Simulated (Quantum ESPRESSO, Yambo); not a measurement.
Related calculations, starting from BN (P6_3mc).

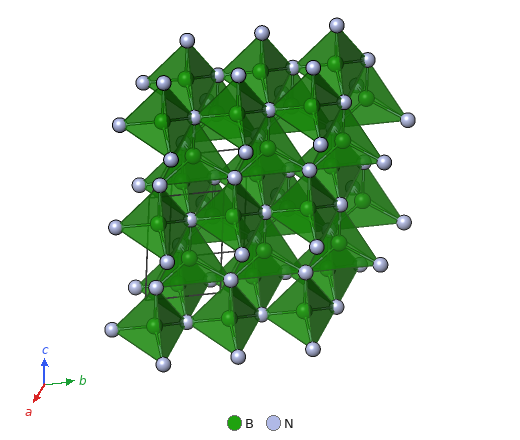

The structure (boron green, nitrogen light blue). 2×3×2 cells are drawn. Some periodic images of atoms are drawn too.

The database entry behind the starting cell has ideal inner coordinates that were not refined, so it need not match the best structure at ambient conditions.

```
B N
1.0
     2.53600    0.00000    0.00000
    -1.26800    2.19624    0.00000
     0.00000    0.00000    4.19900
B N
2 2
Direct
  0.66667 0.33333 0.00000
  0.33333 0.66667 0.50000
  0.66667 0.33333 0.37500
  0.33333 0.66667 0.87500
```

The cell and positions come from the Crystallography Open Database and are kept as given unless a step says otherwise. This is not the form that BN usually takes at ambient conditions.

G0W0 on PBE (6×6×4 mesh, Godby-Needs plasmon pole) with the bands raised and the other setting held. Program: Yambo 5.3.0.

```csv
run,1000 / bands,G0W0 gap (eV)
"283 bands, screening to 210.9 eV",3.534,6.805
"205 bands, screening to 210.9 eV",4.878,6.791
"136 bands, screening to 210.9 eV",7.353,6.760
"42 bands, screening to 210.9 eV",23.81,6.657
"24 bands, screening to 210.9 eV",41.67,6.738
```

Fit the values against 1000 / bands by a straight line and predict the withheld run, 77 bands, screening to 210.9 eV (1000 / bands = 12.99). How good is the prediction?

Least squares: the means are x = 16.25 and y = 6.750 eV; Σ(x − x̄)(y − ȳ) = -2.259 and Σ(x − x̄)² = 1073, so the slope is -0.002105.

G0W0: 6.784 −0.00210 x eV, with an r.m.s. residual of 0.042 eV. It predicts 6.757 eV; the run gave 6.697 eV, a miss of −0.060 eV, 40 % of the range of the series. The form is too simple for this series: the cheapest rung is not yet where the law holds.

With all rows in place the slope between neighbours lies between -0.01251 and +0.004549, so the series is no line and its intercept is not to be trusted.

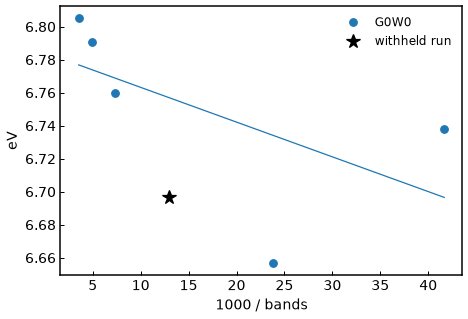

The fit and the withheld run.

Bands and cutoff are coupled, so one setting never gives the basis limit.

Limits: not at the basis limit; coarse k mesh.

Wall times in the study that this comes from, which may hold more runs than are used here (PBE, BN, 4 atoms, cutoff 72 Ry), all on 4 MPI ranks of Arm Neoverse V1, shared host:

| program | run | k-mesh | bands | wall time |
| --- | --- | --- | --- | --- |
| Quantum ESPRESSO's pw.x | SCF | 9×9×6 | – | 6.6 s |
| Quantum ESPRESSO's pw.x | states at fixed density | 6×6×4 | 283 | 42 s |

Each time is that of one step. Some steps read the files of earlier runs, which need not all be listed here.

[Paths, hosts, dates, memory and timing lines, banners, echoed tables and standing remarks are left out of the program output.]

[Logs are printed without paths, hosts, clocks, repeated set-up lines and the standing remarks that a program may print on its own settings, such as how far it seeks lower states.]

[Runs of the session that timed out or met a known fault of the program may be left out.]

[Hosts, paths, dates, database ids (printed as entryN), source tags and the programs' standing remarks are cut or masked in the printed files.]

[This study's Quantum ESPRESSO runs used version 7.5.]
